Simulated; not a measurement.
**Run report: HfO$_{2}$, single-point calculation**

- system: HfO$_{2}$ (6 atoms in the cell)
- method: DFT, PBE, plane waves, PAW, no spin polarisation

The structure derives from a Materials Project entry. Figures and captions count atoms from 1; the log counts them from 0 in places.

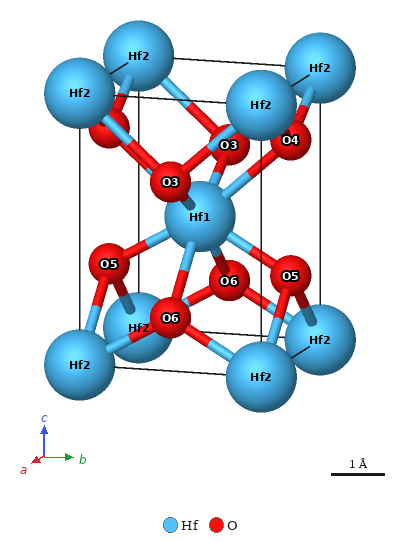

*The input geometry (ball-and-stick view of the cell of the calculation, seen slightly off an axis; atoms are numbered from 1 in the order of the input).*

Input file:
```yaml
crystal:
  lattice:
    - [3.6217868294, 0.0, 0.0]
    - [0.0, 3.6217868294, 0.0]
    - [0.0, 0.0, 5.2662084371]
  atoms:
    - { symbol: Hf, position: [0.5, 0.5, 0.5] }
    - { symbol: Hf, position: [0.0, 0.0, 0.0] }
    - { symbol: O, position: [0.0, 0.5, 0.6958460904] }
    - { symbol: O, position: [0.5, 0.0, 0.8041539096] }
    - { symbol: O, position: [0.5, 0.0, 0.3041539096] }
    - { symbol: O, position: [0.0, 0.5, 0.1958460904] }
basis:
  ecutwfc: 240.0
kpoints:
  mp_grid: { grid: [6, 6, 4] }
  band_path:
    path:
      - [[0.0, 0.0, 0.0], [0.0, 0.5, 0.0], [0.5, 0.5, 0.0], [0.0, 0.0, 0.0], [0.0, 0.0, 0.5], [0.0, 0.5, 0.5], [0.5, 0.5, 0.5], [0.0, 0.0, 0.5]]
      - [[0.0, 0.5, 0.0], [0.0, 0.5, 0.5]]
      - [[0.5, 0.5, 0.0], [0.5, 0.5, 0.5]]
    npoints: 14
hamiltonian:
  xc: pbe
scf:
  occupations: { method: fixed }
  n_extra_bands: 15
output:
  forces: true
  stress: true
  eigenvalues: true
  populations: true
  dos: { projected: true, de: 0.02, nscf_kmesh: { grid: [9, 9, 6] } }
  bader: true
  write_density: true
  write_potential: true
  elf: true
  volumetric_format: npy
```

Launched with:
```bash
dft run input.yaml --threads 1 --pin off --max-ram 2560MiB --backend cpu --events-out ev --progress --plain --runs-dir out
```

The program's output:
```
Warning: basis.ecutwfc = 240 eV is below the records' recommended 420 eV, and the density's cutoff is lower with it unless basis.ecutrho_ratio is high enough to keep the records' density cutoff: compare with a run at a higher cutoff
scf.n_extra_bands = 15 over 38 filled bands (N_el = 76.0): the run solves 53 bands
Engine: dft, x86_64-unknown-linux-gnu
Pseudopotentials: kind: paw
Pseudopotential: Hf, paw, valence charge 26, recommended cutoff 420 eV (normal), Hf.paw
Pseudopotential: O, paw, valence charge 6, recommended cutoff 420 eV (normal), O.paw
Functional definition: PBE
  parameter kappa = 0.804
  parameter beta = 0.06672455060314922
  exchange = pbe_x(kappa = kappa, mu = beta*pi^2/3)
  correlation = pbe_c(beta = beta)
Crystal: 6 atoms, lattice volume = 69.079 Å³
Basis set: ecut = 240 eV, 593 PW (Γ), exchange–correlation on 40×40×54 points (8 copies of the dense FFT grid, shifted against one another)
Bands: 53, of which v1, the nominal top of the filled ones, is band 38 counted from 1 (37 counted from 0)
Symmetry: 16 space group operations
Space group: P42/nmc (ITA 137), of the structure as read, at distance tolerance 4.1e-5 Å
k-points: 30 of 144
Non-local potential: Hf, projectors of the file, l = 0: 3, l = 1: 2, l = 2: 2, l = 3: 3
Non-local potential: O, projectors of the file, l = 0: 2, l = 1: 2, l = 2: 1
PAW form: soft (Blöchl's): semilocal exchange-correlation on the pseudo side does not see the compensation charge
PAW one-centre angular grid: Hf, 590 points (default); XC on 64 Gauss nodes
PAW one-centre angular grid: O, 110 points (default); XC on 64 Gauss nodes
Initial density: superposition of atomic densities (neutral atoms: chi_scale 0, normalization atom), corrected by the library's trained network
Initial wavefunctions: pseudopotential atomic-orbital guess
Functional: x = pbe(κ = 0.804, μ = 0.2195149727645171), c = pbe(β = 0.06672455060314922)
SCF iter   1: F=—  HF=-33711.941848 eV  |F-HF|=—  |Δ(HF+E_count)|=         —  Δρ=7.11e-2  dr2=1.26e0  ethr=1.77e-3  ⟨swp⟩=4.0  Hψ=4310  notcnv=0  defer=355
preconditioner: auto → Resta (q_TF=auto, 2.772 Å⁻¹)  ε∞=4.4  [insulator: Δε(μ)=4.085 eV  Ē_g=20.621 eV  n_scr=28 (ndim 8)  ℏωp=37.9 eV  f_vac=0.064  ε∞_Penn≈4.4]
SCF iter   2: F=—  HF=-33710.900127 eV  |F-HF|=—  |Δ(HF+E_count)|=    1.04e0  Δρ=2.27e-2  dr2=7.44e-2  ethr=1.65e-3  ⟨swp⟩=2.0  Hψ=3063  notcnv=0  defer=357
SCF iter   3: F=—  HF=-33710.850306 eV  |F-HF|=—  |Δ(HF+E_count)|=   4.98e-2  Δρ=1.02e-2  dr2=2.70e-2  ethr=9.79e-5  ⟨swp⟩=2.0  Hψ=2509  notcnv=0  defer=389
SCF iter   4: F=—  HF=-33710.848654 eV  |F-HF|=—  |Δ(HF+E_count)|=   1.65e-3  Δρ=2.88e-3  dr2=3.90e-3  ethr=3.56e-5  ⟨swp⟩=2.0  Hψ=1729  notcnv=0  defer=389
SCF iter   5: F=—  HF=-33710.847334 eV  |F-HF|=—  |Δ(HF+E_count)|=   1.32e-3  Δρ=3.17e-4  dr2=5.08e-5  ethr=5.13e-6  ⟨swp⟩=2.0  Hψ=2508  notcnv=0  defer=390
SCF iter   6: F=—  HF=-33710.847907 eV  |F-HF|=—  |Δ(HF+E_count)|=   5.73e-4  Δρ=1.02e-4  dr2=6.60e-6  ethr=6.68e-8  ⟨swp⟩=2.0  Hψ=2702  notcnv=0  defer=282
SCF iter   7: F=—  HF=-33710.847908 eV  |F-HF|=—  |Δ(HF+E_count)|=   5.10e-7  Δρ=2.09e-5  dr2=3.77e-7  ethr=8.69e-9  ⟨swp⟩=2.0  Hψ=2459  notcnv=0  defer=282
SCF iter   8: F=-33710.847908 eV  HF=-33710.847908 eV  |F-HF|=1.82e-8  |Δ(HF+E_count)|=   3.59e-7  Δρ=4.22e-6  dr2=1.42e-8  ethr=1.32e-10  ⟨swp⟩=13.3  Hψ=10501  notcnv=0
SCF 1 converged in 8 iterations: F = -33710.847908 eV  dr2 = 1.42e-8
  greatest PAW one-centre occupation: 1.003 electrons in one spin orbital (limit 2), on the Hf atom at site 1 (counted from 0), in its partial waves of l = 1
NSCF: frozen V_eff on 129 k-points
NSCF: frozen V_eff on 60 k-points
SCF converged after 8 iterations
Free energy (F): -33710.847908 eV
Harris-Foulkes:  -33710.847908 eV  (|F-HF|=1.82e-8)
Internal energy: -33710.847908 eV  (E = F + TS)
E sigma→0 (E₀):  -33710.847908 eV
Fermi energy:    14.233370 eV
--- Per-component energies (eV) ---
  E_band       = -80.019009
  E_kinetic    = 1582.652653
  E_local      = -11889.476940  (includes V_loc(G=0)·N_el)
  E_nonlocal   = -2244.712912
  E_hartree    = 5431.749496
  E_xc         = -906.715973
  E_vxc        = -923.763497  (∫ρ·V_xc dr)
  E_paw        = -14559.251386  (= ΣΔE_a)
  E_vpaw       = 2531.729734  (= ΣTr[D̂ρ^β])
  E_aug_tail   = 0.052498  (compensation charges beyond the density's cutoff)
  E_ewald      = -11125.145345
  E_smearing   = -0.000000  (= −TS)
  E_closure    = -0.000000  (closes the sum)
  Σ components = -33710.847908   (vs F -33710.847908, Δ=0.00e0)
--- Forces (eV/Å), atoms counted from 1 ---
  atom   1  Hf     0.00000000     0.00000000     0.00000000
  atom   2  Hf     0.00000000     0.00000000     0.00000000
  atom   3  O      0.00000000     0.00000000     0.00000351
  atom   4  O      0.00000000     0.00000000    -0.00000351
  atom   5  O      0.00000000     0.00000000    -0.00000351
  atom   6  O      0.00000000     0.00000000     0.00000351
  max |Σ_I F_I| component: 0.00e0 eV/Å
--- Stress (GPa, compression-positive) ---
        0.008235       0.000000       0.000000
        0.000000       0.008235       0.000000
        0.000000       0.000000      -0.010135
  P = ⅓ Tr σ = 0.0021 GPa (0.021 kbar)
--- Band table (eV; the first three rows and the last of 30) ---
  k-point 0: bands = ["-47.0768", "-47.0671", "-15.6907", "-15.3978", "-15.3978", "-15.3736", "-15.2973", "-15.2973", "-4.0635", "-2.6205", "-2.4418", "-1.9774", "1.0395", "1.0395", "1.0449", "1.0449", "1.0507", "1.0577", "1.0577", "1.0659", "1.0796", "1.0815", "1.0857", "1.0857", "1.0905", "1.3118", "9.0517", "9.7332", "9.8480", "9.8480", "11.5416", "11.5416", "12.7199", "12.7199", "13.5364", "13.9745", "13.9745", "14.1254", "18.6893", "18.7087", "19.7213", "19.9939", "20.1962", "21.2104", "22.7075", "22.7075", "24.3757", "24.3757", "24.9178", "27.1189", "27.4498", "28.6443", "29.3643"]
  k-point 1: bands = ["-47.0770", "-47.0685", "-15.6550", "-15.4334", "-15.3831", "-15.3831", "-15.3194", "-15.3194", "-3.8514", "-2.7225", "-2.5298", "-2.0624", "1.0253", "1.0253", "1.0353", "1.0353", "1.0421", "1.0562", "1.0562", "1.0709", "1.0711", "1.0711", "1.0802", "1.0805", "1.1013", "1.2506", "9.5909", "9.9615", "9.9615", "10.2258", "11.0845", "11.0845", "12.5526", "13.0582", "13.0582", "13.0736", "14.0354", "14.0354", "18.8720", "18.9816", "19.7672", "19.7826", "20.9033", "22.0268", "22.7891", "22.7891", "24.0106", "24.0106", "24.4765", "24.5767", "28.0950", "28.7778", "29.9079"]
  k-point 2: bands = ["-47.0716", "-47.0716", "-15.5389", "-15.5389", "-15.3505", "-15.3505", "-15.3402", "-15.3402", "-3.3107", "-3.3107", "-2.2903", "-2.2903", "1.0447", "1.0447", "1.0476", "1.0476", "1.0730", "1.0730", "1.0786", "1.0786", "1.0875", "1.0875", "1.0887", "1.0887", "1.1714", "1.1714", "10.2624", "10.2624", "10.6439", "10.6439", "10.9398", "10.9398", "11.5755", "11.5755", "13.3658", "13.3658", "14.1335", "14.1335", "19.3146", "19.3146", "19.6042", "19.6042", "22.3882", "22.3882", "23.0603", "23.0603", "23.5574", "23.5574", "23.5699", "23.5699", "28.1478", "28.1478", "30.6660"]
  k-point 29: bands = ["-47.0645", "-47.0645", "-15.5686", "-15.5686", "-15.5686", "-15.5686", "-15.4555", "-15.4555", "-2.3589", "-2.3589", "-2.3589", "-2.3589", "1.0335", "1.0335", "1.0488", "1.0488", "1.0488", "1.0488", "1.0522", "1.0522", "1.0679", "1.0679", "1.1117", "1.1117", "1.1117", "1.1117", "9.8581", "9.8581", "9.8978", "9.8978", "12.3107", "12.3107", "12.3107", "12.3107", "12.7844", "12.7844", "14.1341", "14.1341", "19.8416", "19.8416", "20.2441", "20.2441", "21.0323", "21.0323", "21.0323", "21.0323", "22.9450", "22.9450", "27.6578", "27.6578", "28.1820", "28.1820", "30.1030"]
--- Löwdin populations: 6 sites ---
  site symbol       q [e]
     0     Hf     24.5157
     1     Hf     24.5157
     2      O      6.7052
     3      O      6.7052
     4      O      6.7052
     5      O      6.7052
  spilling = 0.001947 (of n_electrons = 76.000000)
--- Bader charges: 6 sites ---
  site symbol  charge [e]  shift [e]
     0     Hf      2.5611     0.0025
     1     Hf      2.5611     0.0025
     2      O     -1.2806     0.0012
     3      O     -1.2806     0.0012
     4      O     -1.2806     0.0012
     5      O     -1.2806     0.0012
  estimated error of the sums over rays = 7.9e-4 e
```

File bader_charges.tsv:
```
# site	symbol	x_ang	y_ang	z_ang	partial_charge_e	electrons	volume_ang3	relative_density_drop	shared_charge_e	partial_wave_shift_e
# quadrature_error_electrons = 7.9e-4
0	Hf	1.8109	1.8109	2.6331	2.56114	69.43886	10.44	-	2.56114	0.00245
1	Hf	0.0000	0.0000	0.0000	2.56114	69.43886	10.44	-	2.56114	0.00245
2	O	0.0000	1.8109	3.6645	-1.28059	9.28059	12.05	-	-1.28059	0.00123
3	O	1.8109	0.0000	4.2348	-1.28056	9.28056	12.05	-	-1.28056	0.00123
4	O	1.8109	0.0000	1.6017	-1.28056	9.28056	12.05	-	-1.28056	0.00123
5	O	0.0000	1.8109	1.0314	-1.28056	9.28056	12.05	-	-1.28056	0.00123
```

Key numbers:

```json
{"quantity": "outcome", "value": "converged"}
{"quantity": "space group (tolerance 0.01 Å)", "value": "P4₂/nmc (137)"}
{"quantity": "electrons treated", "value": "76"}
{"quantity": "free energy", "value": "−33710.8479 eV"}
{"quantity": "Fermi energy", "value": "14.233 eV"}
{"quantity": "gap on the k-point mesh", "value": "4.46 eV"}
{"quantity": "gap on the band path", "value": "4.43 eV"}
{"quantity": "pressure", "value": "0.00 GPa"}
{"quantity": "largest force (length of the vector)", "value": "under 0.001 eV/Å"}
{"quantity": "hardware", "value": "1 thread of Intel Xeon @ 2.90GHz (Ice Lake), 192 GiB of memory available, shared host"}
{"quantity": "wall time", "value": "81 s"}
{"quantity": "peak memory", "value": "0.41 GiB"}
```

Remarks:

These settings are looser than, or depart from, a standard set-up, so the numbers are not reference values for this system. The program warns: the cutoff is below the recommended one. Spin–orbit coupling is left out, which matters for Hf.
